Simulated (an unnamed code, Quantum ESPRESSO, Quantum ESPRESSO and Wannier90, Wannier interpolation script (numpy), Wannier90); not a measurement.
## Spin Hall response of SrCd

Aim: the intrinsic spin Hall conductivity of SrCd and its change with filling.

Program: Quantum ESPRESSO and Wannier90. Level of theory: PBE, plane waves, spinors with spin–orbit coupling; Wannier interpolation. Results are calculated unless marked as measured.

### Step 1. The structure

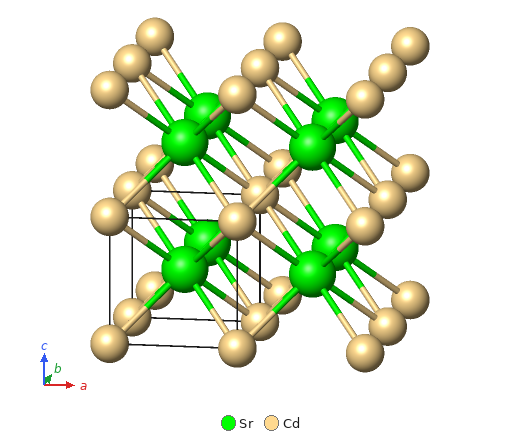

The cell as given, slightly off an axis (strontium green, cadmium orange). 2×2×2 cells are drawn. Some periodic images of atoms are drawn too.

Coordinates:

```cif
data_structure
_symmetry_space_group_name_H-M 'P 1'
_symmetry_Int_Tables_number 1
_cell_length_a 4.0030
_cell_length_b 4.0030
_cell_length_c 4.0030
_cell_angle_alpha 90.000
_cell_angle_beta 90.000
_cell_angle_gamma 90.000
_cell_volume 64.14
loop_
_atom_site_label
_atom_site_type_symbol
_atom_site_fract_x
_atom_site_fract_y
_atom_site_fract_z
_atom_site_occupancy
Sr1 Sr 0.50000 0.50000 0.50000 1
Cd2 Cd 0.00000 0.00000 0.00000 1
```

The cell is taken from the Crystallography Open Database. 

### Step 2. The state with spin–orbit coupling

A spin Hall current needs spin–orbit coupling here, so the states are spinors from the start. The run fixes the density and the energy scale for the windows of the Wannier step.

scf.in

```
&control
  calculation = 'scf', prefix = 'w', outdir = './tmp', pseudo_dir = './pseudo'
/
&system
  ibrav = 0, nat = 2, ntyp = 2
  ecutwfc = 104
  occupations = 'smearing', smearing = 'fd', degauss = 0.003675
  nbnd = 55
  noncolin = .true., lspinorb = .true.
/
&electrons
  conv_thr = 1e-09, mixing_beta = 0.4, mixing_mode = 'TF', electron_maxstep = 100
/
CELL_PARAMETERS angstrom
 4.00300000 0.00000000 0.00000000
 0.00000000 4.00300000 0.00000000
 0.00000000 0.00000000 4.00300000
ATOMIC_SPECIES
 Sr 1.0 Sr.upf
 Cd 1.0 Cd.upf
ATOMIC_POSITIONS crystal
 Sr 0.50000000 0.50000000 0.50000000
 Cd 0.00000000 0.00000000 0.00000000
K_POINTS automatic
 5 5 5 0 0 0
```

Started as:

```sh
OMP_NUM_THREADS=1 mpirun -n 2 pw.x -nk 2 -in scf.in > scf.out
```

What it wrote:

```text
[excerpt: banner, timings and solver notes left out]
Program PWSCF v.7.5 starts
     bravais-lattice index     =            0
     lattice parameter (alat)  =       7.5646  a.u.
     unit-cell volume          =     432.8659 (a.u.)^3
     number of atoms/cell      =            2
     number of atomic types    =            2
     number of electrons       =        30.00
     number of Kohn-Sham states=           55
     kinetic-energy cutoff     =     104.0000  Ry
     charge density cutoff     =     416.0000  Ry
     scf convergence threshold =      1.0E-09
     mixing beta               =       0.4000
     number of iterations used =            8  TF        mixing
     Exchange-correlation= PBE
                           (   1   4   3   4   0   0   0)
     Non magnetic calculation with spin-orbit
     celldm(1)=   7.564574  celldm(2)=   0.000000  celldm(3)=   0.000000
     celldm(4)=   0.000000  celldm(5)=   0.000000  celldm(6)=   0.000000
     crystal axes: (cart. coord. in units of alat)
               a(1) = (   1.000000   0.000000   0.000000 )
               a(2) = (   0.000000   1.000000   0.000000 )
               a(3) = (   0.000000   0.000000   1.000000 )
     reciprocal axes: (cart. coord. in units 2 pi/alat)
               b(1) = (  1.000000  0.000000  0.000000 )
               b(2) = (  0.000000  1.000000  0.000000 )
               b(3) = (  0.000000  0.000000  1.000000 )
     PseudoPot. # 1 for Sr read from file:
     ./pseudo/Sr.upf
     Pseudo is Norm-conserving + core correction, Zval = 10.0
     Generated using ONCVPSP code by D. R. Hamann
     PseudoPot. # 2 for Cd read from file:
     ./pseudo/Cd.upf
     Pseudo is Norm-conserving + core correction, Zval = 20.0
     Generated using ONCVPSP code by D. R. Hamann
     atomic species   valence    mass     pseudopotential
     Sr               10.00     1.00000     Sr( 1.00)
     Cd               20.00     1.00000     Cd( 1.00)
     48 Sym. Ops., with inversion, found
   Cartesian axes
     site n.     atom                  positions (alat units)
         1        Sr     tau(   1) = (   0.5000000   0.5000000   0.5000000  )
         2        Cd     tau(   2) = (   0.0000000   0.0000000   0.0000000  )
     number of k points=    10  Fermi-Dirac smearing, width (Ry)=  0.0037
                       cart. coord. in units 2pi/alat
        k(    1) = (   0.0000000   0.0000000   0.0000000), wk =   0.0080000
        k(    2) = (   0.0000000   0.0000000   0.2000000), wk =   0.0480000
[... cut ...]
   -26.4129 -26.4129  -9.2499  -9.2499  -8.1559  -8.1559  -8.0639  -8.0639
     0.3857   0.3857   0.4096   0.4096   1.0472   1.0472   1.0724   1.0724
     1.1179   1.1179   5.7477   5.7477   8.3611   8.3611  10.2110  10.2110
    11.6711  11.6711  11.8081  11.8081  13.0627  13.0627  14.9947  14.9947
    15.6025  15.6025  17.1574  17.1574  17.3981  17.3981  18.4315  18.4315
    19.3886  19.3886  21.0386  21.0386  21.9504  21.9504  23.2486
          k = 0.2000 0.4000 0.4000 (  7734 PWs)   bands (ev):
   -93.3296 -93.3296 -58.4193 -58.4193 -52.5915 -52.5915 -52.5913 -52.5913
   -26.4065 -26.4065  -9.2743  -9.2743  -8.1868  -8.1868  -8.0926  -8.0926
     0.3893   0.3893   0.4069   0.4069   1.0255   1.0255   1.0857   1.0857
     1.1517   1.1517   6.3243   6.3243   8.9753   8.9753   9.1936   9.1936
    11.4679  11.4679  12.2169  12.2169  13.2424  13.2424  13.6750  13.6750
    15.8150  15.8150  16.3624  16.3624  17.8868  17.8868  18.7641  18.7641
    18.9678  18.9678  20.7209  20.7209  22.7649  22.7649  23.9174
          k = 0.4000 0.4000 0.4000 (  7763 PWs)   bands (ev):
   -93.3296 -93.3296 -58.4193 -58.4193 -52.5915 -52.5915 -52.5915 -52.5915
   -26.4001 -26.4001  -9.2973  -9.2973  -8.1725  -8.1725  -8.1716  -8.1716
     0.4096   0.4096   0.4207   0.4207   1.0222   1.0222   1.1553   1.1553
     1.1578   1.1578   7.1110   7.1110   8.7588   8.7588   8.8815   8.8815
    10.3930  10.3930  12.9789  12.9789  13.2911  13.2911  13.3764  13.3764
    16.4593  16.4593  16.4791  16.4791  17.4539  17.4539  18.5027  18.5027
    18.6121  18.6121  19.3819  19.3819  24.7202  24.7202  24.8013
     the Fermi energy is     9.2564 ev
!    total energy              =    -419.13516569 Ry
     estimated scf accuracy    <          5.2E-10 Ry
     smearing contrib. (-TS)   =      -0.00089197 Ry
     internal energy E=F+TS    =    -419.13427372 Ry
     The total energy is F=E-TS. E is the sum of the following terms:
     one-electron contribution =    -259.80170274 Ry
     hartree contribution      =     135.76290807 Ry
     xc contribution           =     -65.15216671 Ry
     ewald contribution        =    -229.94331235 Ry
     convergence has been achieved in  11 iterations
     XML data file, charge density, pseudopotentials, collected wavefunctions
     Called by init_run:
     Called by electrons:
     Called by c_bands:
     Called by *egterg:
     Called by h_psi:
                                        0.00s GPU  (     239 calls)
     General routines
     Parallel routines
=------------------------------------------------------------------------------=
   JOB DONE.
=------------------------------------------------------------------------------=
=------------------------------------------------------------------------------=
   JOB DONE.
=------------------------------------------------------------------------------=
```

The job ended after 68 s (2 MPI ranks of Arm Neoverse V2, shared host).

Numbers from this step:

```yaml
fermi_energy: 9.256 eV
```

The run, held to time reversal, converged; its Fermi energy lies at 9.26 eV on this program's zero.

### Step 3. Reference path

A path that lies mostly off the mesh serves as the test of the interpolation.

bands.in

```
&control
  calculation = 'bands', prefix = 'w', outdir = './tmp', pseudo_dir = './pseudo', verbosity = 'low'
/
&system
  ibrav = 0, nat = 2, ntyp = 2
  ecutwfc = 104
  occupations = 'smearing', smearing = 'fd', degauss = 0.003675
  nbnd = 55
  noncolin = .true., lspinorb = .true.
/
&electrons
  conv_thr = 1e-09, mixing_beta = 0.4, mixing_mode = 'TF', electron_maxstep = 100, diago_full_acc = .true.
/
CELL_PARAMETERS angstrom
 4.00300000 0.00000000 0.00000000
 0.00000000 4.00300000 0.00000000
 0.00000000 0.00000000 4.00300000
ATOMIC_SPECIES
 Sr 1.0 Sr.upf
 Cd 1.0 Cd.upf
ATOMIC_POSITIONS crystal
 Sr 0.50000000 0.50000000 0.50000000
 Cd 0.00000000 0.00000000 0.00000000
K_POINTS crystal_b
6
 0.00000000 0.00000000 0.00000000 10
 0.00000000 0.50000000 0.00000000 10
 0.50000000 0.50000000 0.00000000 10
 0.00000000 0.00000000 0.00000000 10
 0.50000000 0.50000000 0.50000000 10
 0.00000000 0.50000000 0.00000000 10
```

Started as:

```sh
OMP_NUM_THREADS=1 mpirun -n 2 pw.x -nk 2 -in bands.in > bands.out
```

What it wrote:

```text
[excerpt: banner, timings and solver notes left out]
[banner, memory and clock lines left out]
     bravais-lattice index     =            0
     lattice parameter (alat)  =       7.5646  a.u.
     unit-cell volume          =     432.8659 (a.u.)^3
     number of atoms/cell      =            2
     number of atomic types    =            2
     number of electrons       =        30.00
     number of Kohn-Sham states=           55
     kinetic-energy cutoff     =     104.0000  Ry
     charge density cutoff     =     416.0000  Ry
     Exchange-correlation= PBE
[...]
-93.3300 -93.3300 -58.4196 -58.4196 -52.5918 -52.5918 -52.5914 -52.5914
   -26.4196 -26.4196  -9.2318  -9.2318  -8.1565  -8.1565  -7.9925  -7.9925
     0.3772   0.3772   0.4209   0.4209   1.0367   1.0367   1.1013   1.1013
     1.1110   1.1110   5.7524   5.7524   6.9253   6.9253  11.0849  11.0849
    11.5317  11.5317  11.6543  11.6543  14.6027  14.6027  15.5103  15.5103
    16.3885  16.3885  17.1677  17.1677  18.3959  18.3959  18.5409  18.5409
    18.7771  18.7771  19.1620  19.1620  19.3536  19.3536  24.4861
     XML data file, pseudopotentials, collected wavefunctions
                                        0.00s GPU  (    1448 calls)
                                        0.00s GPU  (    1448 calls)
```

The job ended after 5.3 min (2 MPI ranks; 11 min of CPU time).

### Step 4. States on the Wannier mesh

This interface needs every point of a uniform mesh, without symmetry, and many empty states for the outer window.

nscf.in

```
&control
  calculation = 'nscf', prefix = 'w', outdir = './tmp', pseudo_dir = './pseudo', verbosity = 'low'
/
&system
  ibrav = 0, nat = 2, ntyp = 2
  ecutwfc = 104
  occupations = 'smearing', smearing = 'fd', degauss = 0.003675
  nbnd = 90
  noncolin = .true., lspinorb = .true.
  nosym = .true., noinv = .true.
/
&electrons
  conv_thr = 1e-09, mixing_beta = 0.4, mixing_mode = 'TF', electron_maxstep = 100, diago_full_acc = .true.
/
CELL_PARAMETERS angstrom
 4.00300000 0.00000000 0.00000000
 0.00000000 4.00300000 0.00000000
 0.00000000 0.00000000 4.00300000
ATOMIC_SPECIES
 Sr 1.0 Sr.upf
 Cd 1.0 Cd.upf
ATOMIC_POSITIONS crystal
 Sr 0.50000000 0.50000000 0.50000000
 Cd 0.00000000 0.00000000 0.00000000
K_POINTS crystal
64
 0.0000000000 0.0000000000 0.0000000000 0.01562500
 0.0000000000 0.0000000000 0.2500000000 0.01562500
 0.0000000000 0.0000000000 0.5000000000 0.01562500
 ... (the rest of the uniform mesh)
```

Started as:

```sh
OMP_NUM_THREADS=1 mpirun -n 2 pw.x -nk 2 -in nscf.in > nscf.out
```

What it wrote:

```text
[excerpt: banner, timings and solver notes left out]
[banner, memory and clock lines left out]
     bravais-lattice index     =            0
     lattice parameter (alat)  =       7.5646  a.u.
     unit-cell volume          =     432.8659 (a.u.)^3
     number of atoms/cell      =            2
     number of atomic types    =            2
     number of electrons       =        30.00
     number of Kohn-Sham states=           90
     kinetic-energy cutoff     =     104.0000  Ry
     charge density cutoff     =     416.0000  Ry
[...]
22.7306  22.7306  26.0683  26.0683  26.1368  26.1368  26.4339  26.4339
    27.3279  27.3279  27.9105  27.9105  27.9679  27.9679  29.5029  29.5029
    32.0437  32.0437  32.0635  32.0635  33.8228  33.8228  33.9118  33.9118
    35.5086  35.5086  35.6234  35.6234  36.0700  36.0700  36.0737  36.0737
    37.0938  37.0938
     the Fermi energy is     9.4911 ev
     (compare with:     9.2564 eV, computed in scf)
     XML data file, pseudopotentials, collected wavefunctions
                                        0.00s GPU  (    1976 calls)
                                        0.00s GPU  (    1976 calls)
```

It took 14 min on 2 MPI ranks; 28 min of CPU time.

### Step 5. Overlaps, projections and spin matrices

Overlaps between neighbouring points give spreads and the position operator; the spin matrices serve the spin current.

pw2wan.in

```
&inputpp
  outdir = './tmp', prefix = 'w', seedname = 'w'
  write_mmn = .true., write_amn = .true., write_spn = .true., spn_formatted = .true.
/
```

Started as:

```sh
OMP_NUM_THREADS=1 mpirun -n 2 pw2wannier90.x -in pw2wan.in > pw2wannier90.out
```

What it wrote:

```text
[excerpt: banner, timings and solver notes left out]
[banner, memory and clock lines left out]
     Reading nscf_save data
     ./tmp/w.save/
     IMPORTANT: XC functional enforced from input :
     Exchange-correlation= PBE
                           (   1   4   3   4   0   0   0)
     Any further DFT definition will be discarded
     Please, verify this is what you really want
     Reading collected, re-writing distributed wavefunctions
      Spin CASE ( non-collinear )
  Wannier mode is: standalone
  -----------------
  *** Reading nnkp
  -----------------
[...]
0.500000    0.500000    0.500000  1  1  1    1.000000
[... cut ...]
  *** Compute  A projections
  Number of local k points =       64
  AMN calculated
  ---------------
  *** Compute  M
  ---------------
  Number of local k points =       64
  MMN calculated
  ------------------
  *** Compute  Spin
  ------------------
  Number of local k points =       64
  SPIN calculated
  *** Orbital terms are not computed
  *** SHC terms are not computed
  ----------------
  *** Write bands
  ----------------
  *** Plot info is not printed
  *** Parity info is not printed
  ------------
  *** Stop pp
  ------------
     Internal routines:
     Internal routines:
```

Run time: 1.8 min. Hardware: 2 MPI ranks.

### Step 6. Wannier90

Wannier90 first disentangles the subspace, then fixes the gauge.

w.win

```
num_wann = 36
num_bands = 74
exclude_bands = 1-16
dis_win_max = 35.85
dis_froz_max = 12.26
dis_num_iter = 200
dis_conv_tol = 1e-7
dis_mix_ratio = 0.8
num_iter = 200
conv_tol = 1e-6
conv_window = 4
num_print_cycles = 50
guiding_centres = true
spinors = true
spn_formatted = true
write_u_matrices = true
begin projections
f=0.500000,0.500000,0.500000:s;p;d
f=0.000000,0.000000,0.000000:s;p;d
end projections
begin unit_cell_cart
ang
 4.00300000 0.00000000 0.00000000
 0.00000000 4.00300000 0.00000000
 0.00000000 0.00000000 4.00300000
end unit_cell_cart
begin atoms_frac
Sr 0.50000000 0.50000000 0.50000000
Cd 0.00000000 0.00000000 0.00000000
end atoms_frac
mp_grid = 4 4 4
begin kpoints
 0.0000000000 0.0000000000 0.0000000000
 0.0000000000 0.0000000000 0.2500000000
 0.0000000000 0.0000000000 0.5000000000
 ... (the rest of the uniform mesh)
end kpoints
```

Started as:

```sh
OMP_NUM_THREADS=1 mpirun -n 2 wannier90.x w > wannier90.out
```

What it wrote:

```text
[excerpt: banners, tables of k-points and intermediate centres left out]
                                    SYSTEM
                                    ------
                              Lattice Vectors (Ang)
                    a_1     4.003000   0.000000   0.000000
                    a_2     0.000000   4.003000   0.000000
                    a_3     0.000000   0.000000   4.003000
                   Unit Cell Volume:      64.14411  (Ang^3)
                        Reciprocal-Space Vectors (Ang^-1)
                    b_1     1.569619   0.000000   0.000000
                    b_2     0.000000   1.569619   0.000000
                    b_3     0.000000   0.000000   1.569619
 *----------------------------------------------------------------------------*
 |   Site       Fractional Coordinate          Cartesian Coordinate (Ang)     |
 +----------------------------------------------------------------------------+
 | sr   1   0.50000   0.50000   0.50000   |    2.00150   2.00150   2.00150    |
 | cd   1   0.00000   0.00000   0.00000   |    0.00000   0.00000   0.00000    |
 *----------------------------------------------------------------------------*
                                ------------
                                K-POINT GRID
                                ------------
             Grid size =  4 x  4 x  4      Total points =   64
 *---------------------------------- MAIN ------------------------------------*
 |  Number of Wannier Functions               :                36             |
 |  Number of Objective Wannier Functions     :                36             |
 |  Number of input Bloch states              :                74             |
[... cut ...]
  WF centre and spread    4  (  2.001621,  2.001538,  3.080056 )     1.84883045
  WF centre and spread    5  (  3.079628,  2.001607,  2.002062 )     1.85165564
  WF centre and spread    6  (  0.922056,  2.001914,  2.001855 )     1.84693569
  WF centre and spread    7  (  2.001907,  3.080844,  2.002073 )     1.84326217
  WF centre and spread    8  (  2.002035,  3.080693,  2.001889 )     1.84524016
  WF centre and spread    9  (  2.001778,  2.001199,  0.921850 )     1.83015865
  WF centre and spread   10  (  2.001427,  2.001630,  0.921964 )     1.83623353
  WF centre and spread   11  (  2.001977,  2.001599,  2.001781 )     1.88127946
  WF centre and spread   12  (  2.001436,  2.001519,  2.001659 )     1.88166039
  WF centre and spread   13  (  2.001555,  2.001826,  2.001820 )     1.88135686
  WF centre and spread   14  (  2.001465,  2.001512,  2.001680 )     1.88146835
  WF centre and spread   15  (  2.002009,  0.922229,  2.002030 )     1.84438915
  WF centre and spread   16  (  2.001077,  0.921965,  2.001770 )     1.84242418
  WF centre and spread   17  (  2.001607,  2.001269,  2.001523 )     1.88179234
  WF centre and spread   18  (  2.001475,  2.001608,  2.001495 )     1.88186396
  WF centre and spread   19  (  0.653831,  0.298887,  0.036875 )     1.35939526
  WF centre and spread   20  ( -0.016770, -0.690478, -0.005357 )     1.24945114
  WF centre and spread   21  (  0.024963,  0.031183, -0.701598 )     1.26350324
  WF centre and spread   22  ( -0.000836, -0.002570,  0.694054 )     1.25319256
  WF centre and spread   23  ( -0.726509,  0.122333, -0.003377 )     1.32219946
  WF centre and spread   24  (  0.695474, -0.010752, -0.003207 )     1.25476728
  WF centre and spread   25  (  0.086567, -0.739406, -0.003973 )     1.38678964
  WF centre and spread   26  (  0.003318,  0.691886, -0.000937 )     1.25244007
  WF centre and spread   27  ( -0.012649, -0.002459,  0.682444 )     1.24120161
  WF centre and spread   28  ( -0.001557,  0.002044, -0.688862 )     1.24781225
  WF centre and spread   29  ( -0.003324, -0.000120, -0.011925 )     0.55178675
  WF centre and spread   30  (  0.001156, -0.000009,  0.001728 )     0.55003283
  WF centre and spread   31  (  0.000084, -0.006548, -0.008682 )     0.55146785
  WF centre and spread   32  ( -0.000015,  0.000173,  0.003013 )     0.55006365
  WF centre and spread   33  (  0.006330,  0.361374,  0.005506 )     0.97676522
  WF centre and spread   34  ( -0.686916,  0.009435, -0.000474 )     1.24854639
  WF centre and spread   35  ( -0.034460, -0.083366,  0.003130 )     0.64564142
  WF centre and spread   36  (  0.006818,  0.000378,  0.000040 )     0.55050601
  Sum of centres and spreads ( 36.022760, 36.008668, 36.027196 )    51.86872880
         Spreads (Ang^2)       Omega I      =    41.611774940
        ================       Omega D      =     0.003024597
                               Omega OD     =    10.253929262
    Final Spread (Ang^2)       Omega Total  =    51.868728799
 Writing checkpoint file w.chk... done
 *---------------------------------------------------------------------------*
 |                               PLOTTING                                    |
 *---------------------------------------------------------------------------*
 *===========================================================================*
 *===========================================================================*
 All done: wannier90 exiting
```

This step gave:

```
gauge-invariant spread : 41.61 Å²
diagonal spread        : 0.003025 Å²
off-diagonal spread    : 10.25 Å²
total spread           : 51.87 Å²
```

(Continued in part 2 of 2.)

[Logs and program files are shortened in this print: banners, set-up blocks, solver, clock and traceback lines can be left out without a mark of their own.]

[Logs are printed without paths, hosts, clocks, repeated set-up lines and the standing remarks that a program may print on its own settings, such as how far it seeks lower states.]

[Hosts, paths, dates, database ids (printed as entryN), source tags and the programs' standing remarks are cut or masked in the printed files.]

[Where a cell is said to come from a database of computed structures, the database is the Materials Project.]

[Lattice constants of own cells that a recipe calls measured were typed without a cited source.]
